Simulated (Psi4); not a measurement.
# C3HN (cyanoacetylene): TPSSh/def2-SVPD

Aim: the vertical electron affinity of C3HN (cyanoacetylene) at TPSSh/def2-SVPD, from 2 runs. 

The calculation is run with Psi4 1.11.

4 further runs of the same task are left out: 4 set aside as unsound or not needed.

**What was measured.**

NIST CCCBDB quotes, for the gas: dipole moment 3.72 D.

The results are compared with them further down.

## (1) The molecule

C3HN has 5 atoms, charge 0, and is taken as a singlet. SMILES: `C#CC#N`. The shape is that of a PBE0-D4/def2-TZVP optimisation.

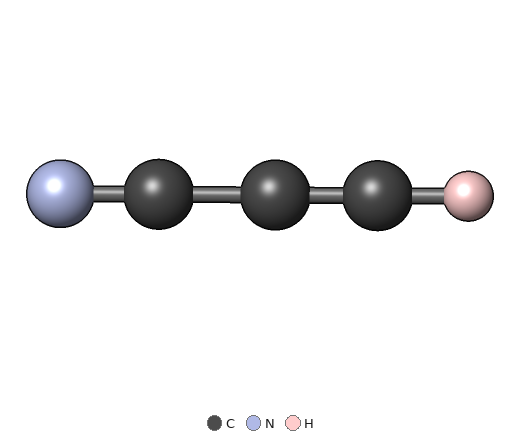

Viewed from a chosen angle; carbon dark grey, nitrogen light blue, hydrogen pink.

## (2) Energy and forces at TPSSh/def2-SVPD

input.dat

```
memory 1600 MB

molecule {
  C     -0.137800     1.253000     0.148800
  C     -0.000300     0.068900     0.002100
  C      0.157500    -1.280600    -0.165000
  N      0.291100    -2.418400    -0.305600
  H     -0.260600     2.303500     0.278300
  symmetry c1
  no_reorient
  no_com
}

set {
  basis                def2-SVPD
  puream               true
  e_convergence        1e-09
  d_convergence        1e-08
  scf_type             pk
  dft_radial_points    99
  dft_spherical_points 590
}

energy_value, wavefunction = gradient("tpssh", return_wfn=True)
```

Command:

```sh
$ psi4 -i input.dat -o output.dat -n 1
```

output.dat:

```text
[...]
  Running in c1 symmetry.
[...]
  Nuclear repulsion =   77.250015080974151
[...]
  Multiplicity = 1
[...]
  Nalpha       = 13
  Nbeta        = 13
[...]
    Number of basis functions: 88
[...]
   @RKS iter   1:  -169.27723628511836   -4.60153e-01   6.54980e-03 ADIIS/DIIS
[...]
   @RKS iter  11:  -169.45974588183086   -4.26326e-13   2.10864e-09 DIIS
[...]
    Orbital Energies [Eh]
    ---------------------
    Doubly Occupied:
       1A    -14.289839     2A    -10.196111     3A    -10.190122
       4A    -10.187470     5A     -0.903846     6A     -0.789111
       7A     -0.663536     8A     -0.545392     9A     -0.394707
      10A     -0.394707    11A     -0.369523    12A     -0.306563
      13A     -0.306563
[...]
  @RKS Final Energy:  -169.45974588183086
   => Energetics <=
    Nuclear Repulsion Energy =             77.2500150809741513
    One-Electron Energy =                -379.8251068940620030
    Two-Electron Energy =                 154.2712037351123229
    DFT Exchange-Correlation Energy =     -21.1558578038553229
    Empirical Dispersion Energy =           0.0000000000000000
    VV10 Nonlocal Energy =                  0.0000000000000000
    Total Energy =                       -169.4597458818308553
[...]
 Multipole Moments:
 ------------------------------------------------------------------------------------
     Multipole            Electronic (a.u.)      Nuclear  (a.u.)        Total (a.u.)
 ------------------------------------------------------------------------------------
 L = 1.  Multiply by 2.5417464519 to convert [e a0] to [Debye]
 Dipole X            :         -3.7527454            3.5781964           -0.1745490
 Dipole Y            :         28.6609487          -27.1695374            1.4914113
 Dipole Z            :          3.8607684           -3.6764622            0.1843062
 Magnitude           :                                                    1.5128595
[...]
  -Total Gradient:
     Atom            X                  Y                   Z
    ------   -----------------  -----------------  -----------------
       1        0.002785907799    -0.023524372651    -0.002884981272
       2       -0.002723121745     0.023089557711     0.002859254185
       3        0.002762757903    -0.023640749592    -0.002943791741
       4       -0.003519756790     0.030159173954     0.003738546372
       5        0.000693899959    -0.006081550369    -0.000768794885
[...]
```

Wall time 43 s (1 thread of AMD EPYC 7R43 (Zen 3), shared host); peak memory 0.86 GiB.

## (3) The doublet anion: the energy at UTPSSh/def2-SVPD

job.inp

```
memory 1600 mb

molecule geom {
  -1 2
  C     -0.137800     1.253000     0.148800
  C     -0.000300     0.068900     0.002100
  C      0.157500    -1.280600    -0.165000
  N      0.291100    -2.418400    -0.305600
  H     -0.260600     2.303500     0.278300
  symmetry c1
  no_reorient
  no_com
}

set {
  reference            uks
  puream               true
  e_convergence        1e-09
  d_convergence        1e-08
  scf_type             pk
  dft_radial_points    99
  dft_spherical_points 590
  maxiter              100
}

e, wfn = energy("tpssh/def2-SVPD", return_wfn=True)
```

Command:

```sh
$ psi4 -i job.inp -o job.out -n 1
```

job.out:

```text
[...]
  Running in c1 symmetry.
[...]
  Nuclear repulsion =   77.250015080974151
[...]
  Multiplicity = 2
[...]
  Nalpha       = 14
  Nbeta        = 13
[...]
    Number of basis functions: 88
[...]
   @UKS iter   1:  -169.07795440313700   -2.60871e-01   8.68163e-03 ADIIS/DIIS
[...]
   @UKS iter  16:  -169.43466375886950   -2.75691e-12   5.00936e-09 DIIS
[...]
   @S^2 Observed:                7.551120736E-01
[...]
    Orbital Energies [Eh]
    ---------------------
    Alpha Occupied:
       1A    -14.019504     2A     -9.933571     3A     -9.922894
       4A     -9.913312     5A     -0.651258     6A     -0.532149
       7A     -0.405005     8A     -0.294346     9A     -0.155804
      10A     -0.148016    11A     -0.132431    12A     -0.071028
      13A     -0.061584    14A      0.123328
    Alpha Virtual:
      15A      0.163153    16A      0.174812    17A      0.209293
      18A      0.261753    19A      0.306918    20A      0.316092
      21A      0.339484    22A      0.390603    23A      0.391784
      24A      0.391889    25A      0.396083    26A      0.409139
[...]
  @UKS Final Energy:  -169.43466375886950
   => Energetics <=
    Nuclear Repulsion Energy =             77.2500150809741513
    One-Electron Energy =                -386.4446491426111834
    Two-Electron Energy =                 161.1855203693855856
    DFT Exchange-Correlation Energy =     -21.4255500666180581
    Empirical Dispersion Energy =           0.0000000000000000
    VV10 Nonlocal Energy =                  0.0000000000000000
    Total Energy =                       -169.4346637588695046
[...]
 Multipole Moments:
 ------------------------------------------------------------------------------------
     Multipole            Electronic (a.u.)      Nuclear  (a.u.)        Total (a.u.)
 ------------------------------------------------------------------------------------
 L = 1.  Multiply by 2.5417464519 to convert [e a0] to [Debye]
 Dipole X            :         -3.8176376            3.5781964           -0.2394412
 Dipole Y            :         29.0807051          -27.1695374            1.9111677
 Dipole Z            :          3.9245585           -3.6764622            0.2480963
 Magnitude           :                                                    1.9420211
[...]
```

Run time: 95 s. Hardware: 1 thread of AMD EPYC 7R43 (Zen 3), shared host; peak memory 0.86 GiB.

## (4) What came out

Level: TPSSh/def2-SVPD.

| quantity | value |
| --- | --- |
| singlet C3HN: total energy | -169.45975 Eh |
| singlet C3HN: dipole moment | 3.85 D |
| singlet C3HN: HOMO energy | -8.34 eV |
| singlet C3HN: LUMO energy | -2.04 eV |
| singlet C3HN: HOMO–LUMO gap | 6.30 eV |
| singlet C3HN: largest force on an atom | 1.573 eV/Å |
| doublet anion: total energy | -169.43466 Eh |
| doublet anion: HOMO energy (highest over α and β) | 3.36 eV |
| doublet anion: LUMO energy (lowest over α and β) | 4.44 eV |
| doublet anion: ⟨S²⟩ | 0.755 |
| vertical electron affinity (to the doublet anion) | -0.683 eV |

**Reading.** The anion lies 0.68 eV (15.7 kcal/mol) above the neutral: the electron isn't bound at this level, and such a value depends on the basis. The largest force (singlet C3HN) is 1.57 eV/Å: the shape isn't a stationary point for this species at this level. At TPSSh/def2-SVPD: Experiment gives 3.72 D for the dipole moment (NIST CCCBDB), so the computed value is 0.13 D (3 %) too high. The HOMO (doublet anion) lies at positive energy, 3.36 eV; only total energies tell whether the electron is bound.
